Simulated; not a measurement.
# H_i (antibonding, by Br) (−1) in a 60-atom cell of Li6MgBr8 (Fm-3m), part 2 of 2

Wanted: the geometry of H_i (antibonding, by Br) at charge −1 in Li6MgBr8 (Fm-3m), and the states that it brings. We take a cell of 60 host atoms with 1 H put in.

Plane-wave PAW DFT, PBEsol; relaxation and single points of a defect supercell at fixed charge in a uniform background.

So far: Set-up; Relaxation, PBEsol.

**3. Single point on the relaxed structure**

Level of this step: plane-wave PAW DFT, PBEsol; single point of a charged defect supercell on the structure relaxed with PBEsol.

Defect states can disperse in a cell of this size, so the energy is taken again at a 2×2×2 shifted mesh, on the relaxed structure. This run also reports how far each state near the gap is spread.

The sampling is now a 2×2×2 shifted mesh.

File qm1.point/input.yaml:

```yaml
crystal:
  checkpoint: "../qm1.relax.run"
  host: checkpoint
total_charge: -1
basis:
  ecutwfc: 420
  xc_grid: 2
hamiltonian:
  xc: pbesol
kpoints:
  mp_grid: { grid: [2, 2, 2], shift: [0.5, 0.5, 0.5] }
scf:
  occupations: { method: fermi_dirac, width: 0.01 }
  max_iter: 80
output:
  forces: true
  eigenvalues: true
  charged_corrections:
    epsilon: 3.52
    static_epsilon: 11.03
    defect_position: [0.5, 0.5, 0.608986]
  eigenstates: { localisation: true }
  populations: true
  band_densities: [{ bands: [v1, v1] }, { bands: [c1, c1] }]
  write_density: true
  write_potential: true
  volumetric_format: npy
  elf: true
checkpoint:
  read: "../qm1.relax.run"
  write: "../qm1.point.run"
  compress: false
  write_wavefunctions: false
  write_every: 100000
```

The run is started by

```bash
dft run input.yaml --threads 4 --pin off --max-ram 7536MiB --backend cpu --events-out ev --progress --plain --runs-dir out
```

Numbers of over 12 decimals in the logs are rounded to 6 here.

What it wrote:

```text
[...]
crystal.checkpoint: the structure is that of <dir>, a `relax` run, at its step 8: its result, under pbesol at a charge of -1 e; 61 atoms read, 0 with a starting moment; crystal.structure_sha256 for this input is
[...]
Crystal: 61 atoms, lattice volume = 1276.281 Å³
Basis set: ecut = 420 eV, 24885 PW (Γ), exchange–correlation on 150×150×150 points (8 copies of the dense FFT grid, shifted against one another)
Bands: 230, of which v1, the nominal top of the filled ones, is band 169 counted from 1 (168 counted from 0)
Symmetry: 1 space group operations
[...]
k-points: 4 of 8 (time reversal used)
[...]
Stability of the state it starts from, as read at its close in the unpolarized treatment: not read negative (Ritz values of 1 − χ₀K, real part plus size of imaginary part, from 1.1 to 1.3, by its mixing steps under no symmetry)
[...]
iter 1 solved again at ethr=4.94e-7 eV; its pass at ethr=3.10e-3 eV (dr2=1.67e-3 eV) is discarded
[...]
SCF iter   6: F=-100187.236002 eV  HF=-100187.236002 eV  |F-HF|=1.60e-9  |Δ(HF+E_count)|=   3.79e-8  Δρ=6.75e-7  dr2=9.77e-9  ethr=2.96e-11  ⟨swp⟩=28.8  Hψ=8481  notcnv=0
SCF 1 converged in 6 iterations: F = -100187.236002 eV  dr2 = 9.77e-9
[...]
SCF converged after 6 iterations
Free energy (F): -100187.236002 eV
[...]
Internal energy: -100187.236002 eV  (E = F + TS)
E sigma→0 (E₀):  -100187.236002 eV
Fermi energy:    7.135949 eV
[...]
--- Forces (eV/Å), atoms counted from 1 ---
  atom   1  Li     0.00248816    -0.00046865     0.00075138
  atom   2  Li     0.00237553     0.00073057    -0.00048554
  [... 4 atoms left out ...]
  atom   7  Li     0.00102781     0.00185722    -0.00114594
  [... 4 atoms left out ...]
  atom  12  Li    -0.00057576     0.00094439     0.00371707
  [... 3 atoms left out ...]
  atom  16  Li     0.00169764    -0.00086723     0.00316362
  [... 22 atoms left out ...]
  atom  39  Br    -0.02042758     0.00185068    -0.01650340
  [... 4 atoms left out ...]
  atom  44  Br    -0.00198411     0.02203443     0.01869149
  [... 1 atom left out ...]
  atom  46  Br     0.00004977    -0.01967517    -0.01341003
  [... 5 atoms left out ...]
  atom  52  Br     0.02381425     0.01796820    -0.00464040
  [... 7 atoms left out ...]
  atom  60  Br     0.02793883    -0.00039602     0.02267876
  atom  61  H     -0.00937764    -0.00853565     0.00167194
  max |Σ_I F_I| component: 5.68e-5 eV/Å
--- Charged-cell corrections in eV (Makov–Payne, q = -1.000 e, ε = 3.520 of the electrons, 11.030 with the ions) ---
[...]
E_corr1          = +0.535018  (monopole, q²α_M/2εL)
  F Makov-Payne    = n/a  (the rows are of the electrons' constant alone; dft place-levels tells what screens the charge)
[...]
--- Band table (eV) ---
[...]
[... further k-points left out ...]
--- Löwdin populations: 61 sites ---
  site symbol       q [e]
     0     Li      2.4001
     1     Li      2.3979
  [... 4 atoms left out ...]
     6     Li      2.3979
  [... 4 atoms left out ...]
    11     Li      2.3967
  [... 3 atoms left out ...]
    15     Li      2.3967
  [... 22 atoms left out ...]
    38     Br      7.5261
  [... 4 atoms left out ...]
    43     Br      7.5251
  [... 1 atom left out ...]
    45     Br      7.5260
  [... 5 atoms left out ...]
    51     Br      7.5259
  [... 7 atoms left out ...]
    59     Br      7.5250
    60      H      1.5693
  spilling = 0.007802 (of n_electrons = 338.000000)
--- Band densities, each state counted as filled ---
  window                                       electrons  max residual (eV)  cut levels
  bands: [v1, v1]                               2.000000             2.2e-9           0
  bands: [c1, c1]                               2.000000             3.2e-4           0
```

The job ended after 1.8 min (4 threads of Arm Neoverse V1, shared host; peak memory 5.1 GiB).

In the SCF lines HF is the Harris–Foulkes energy and dr2 the Hartree energy of the density residual, in eV; the loop may stop once dr2 is under the threshold and the program's other checks hold. Hψ counts applications of the Hamiltonian.

Under PBEsol at a 2×2×2 shifted mesh the largest force component on this structure is 0.03 eV/Å.

States next to the filling edge at the first k-point, on the run's own zero (eigenstates.tsv). The participation number counts the atoms that a state is spread over, of 61; bands count from 0.

```csv
spin,band,energy (eV),occupation,participation,largest share on,share
both,163,2.248,2.00,31.0,Br51,0.04
both,164,2.256,2.00,30.7,Br46,0.06
both,165,2.257,2.00,30.8,Br56,0.06
both,166,2.338,2.00,35.5,Br41,0.04
both,167,2.338,2.00,35.5,Br42,0.04
both,168,6.418,2.00,2.3,H61,0.65
both,169,7.854,0.00,45.8,Mg25,0.07
both,170,8.096,0.00,58.0,Li10,0.02
both,171,8.289,0.00,20.4,Mg25,0.18
both,172,8.596,0.00,59.7,Br36,0.02
both,173,8.618,0.00,28.3,Mg26,0.12
```

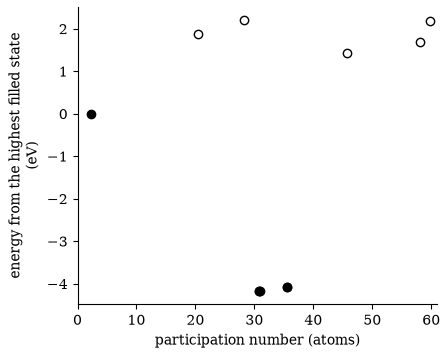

States next to the filling edge at the first k-point: energy against spread. Filled marks are occupied, open marks empty.

Under PBEsol at the first k-point of a 2×2×2 shifted mesh, the highest filled state is spread over 2 of 61 atoms, and the lowest empty one, 1.44 eV above it, is spread over 46 of 61 atoms.

Löwdin populations of the atoms near the centre, and their excess over far atoms of the same element, which can also hold differences between inequivalent host sites (the log counts sites from 0):

```csv
atom,distance from the centre (Å),electrons,excess
H61,1.15,1.569,-
Br52,1.67,7.526,-0.040
Br46,3.04,7.526,-0.040
Br39,3.04,7.526,-0.040
Li12,3.04,2.397,-0.003
Li16,3.05,2.397,-0.003
Br60,3.07,7.525,-0.041
Br44,3.08,7.525,-0.041
```

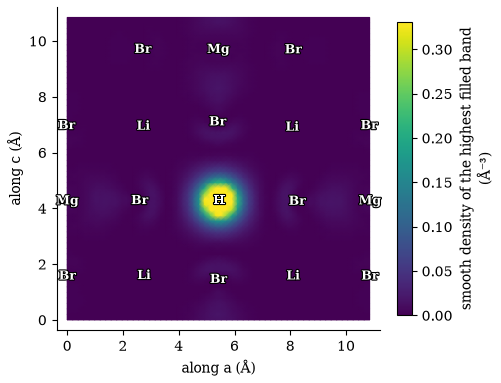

Smooth density of the highest filled band in the ac plane at fractional y = 0.500, through the centre, with atoms of Li and Mg and Br and H within 0.45 Å of it.

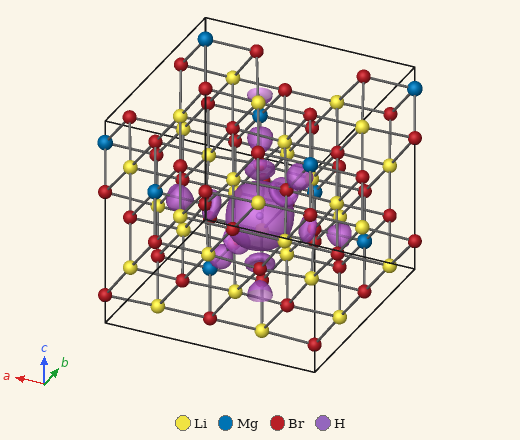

Surface of smooth density of the highest filled band = 0.01 Å⁻³, which holds about 70 % of the integral of its size.

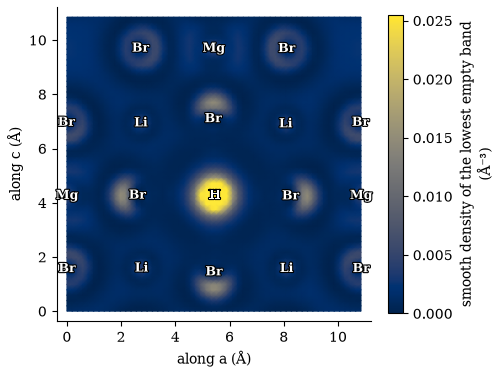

Smooth density of the lowest empty band in the ac plane at fractional y = 0.500, through the centre, with atoms of Li and Mg and Br and H within 0.45 Å of it.

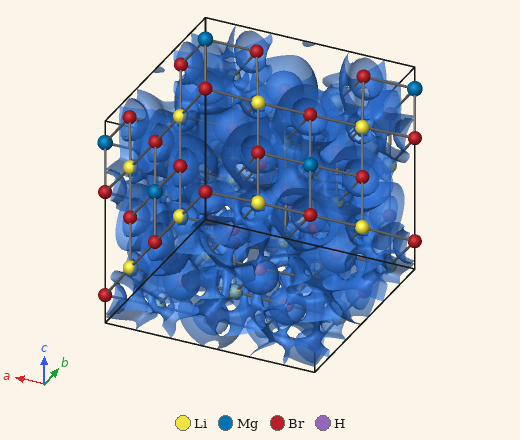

Surface of smooth density of the lowest empty band = 0.0014 Å⁻³, which holds about 70 % of the integral of its size.

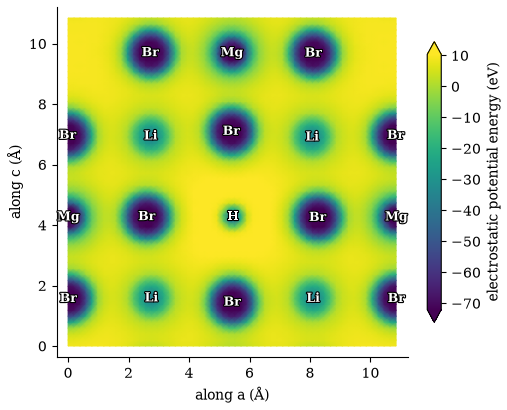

Electrostatic potential energy in the ac plane at fractional y = 0.500, through the centre, with atoms of Li and Mg and Br and H within 0.45 Å of it. With pseudopotentials it is smooth inside the atoms' cores, unlike the true potential.

From the caveats of place-levels on the PBEsol run of this state at a 2×2×2 shifted mesh, each cut to its opening words:

- charge −1: its displacements don't fall off away from the defect: farther atoms stand 0.027 Å off the host's places

**4. Results**

| Quantity | Value |
| --- | --- |
| charge | −1 |
| total moment | none, the run has no spin polarisation |
| energy gained in the first finished relaxation of this state as set up | 1.67 eV, from the start as set up |
| largest displacement from the places given at the start | 1.15 Å |
| neighbours of H61 | Br 2.81, Br 2.81, Br 2.82, Br 2.83, Br 2.84, Br 2.84 Å |
| correction by place-levels, image charge and alignment (PBEsol) | 0.16 eV |
| highest filled state at the first k-point | spread over 2 of 61 atoms |
| lowest empty state at the first k-point | 1.44 eV above it, spread over 46 of 61 atoms |

In words: At charge −1 the cell relaxes by 1.67 eV from its start (a figure that depends in part on that start) in its first finished relaxation; after the last one (PBEsol) atoms stand up to 1.15 Å from the places given at the start; at the first k-point the highest filled state is spread over 2 of 61 atoms and the lowest empty one lies 1.44 eV above it. place-levels (PBEsol) holds charge −1 at 0 μB, and puts (0/−1) at 4.05 eV above the valence top, with a gap of 4.68 eV. The energy fell by 1.670 eV from the randomly displaced start; against the sites as typed, H61 ends farthest off, by 1.15 Å, once the mean shift is taken out. H61 ends 1.15 Å from where it was put, so the defect's name tells the start alone. Against a neutral run at the same places, place-levels reads the difference in charge as narrow (1.20 Å where it is widest against the cell, wide from 1.88 Å); the carrier so read can be that of either run. Limits: PBEsol makes the gap too small and tends to spread out bound carriers.

[Logs are printed without paths, hosts, clocks, repeated set-up lines and the standing remarks that a program may print on its own settings, such as how far it seeks lower states.]

[Hosts, paths, dates, database ids (printed as entryN), source tags and the programs' standing remarks are cut or masked in the printed files.]

[A defect's name tells the site on which it was built; relaxed atoms can leave that site.]

[For some hosts the program warned that the k-mesh of the response run may be too coarse for force constants and the static dielectric constant; such warnings are not shown here.]
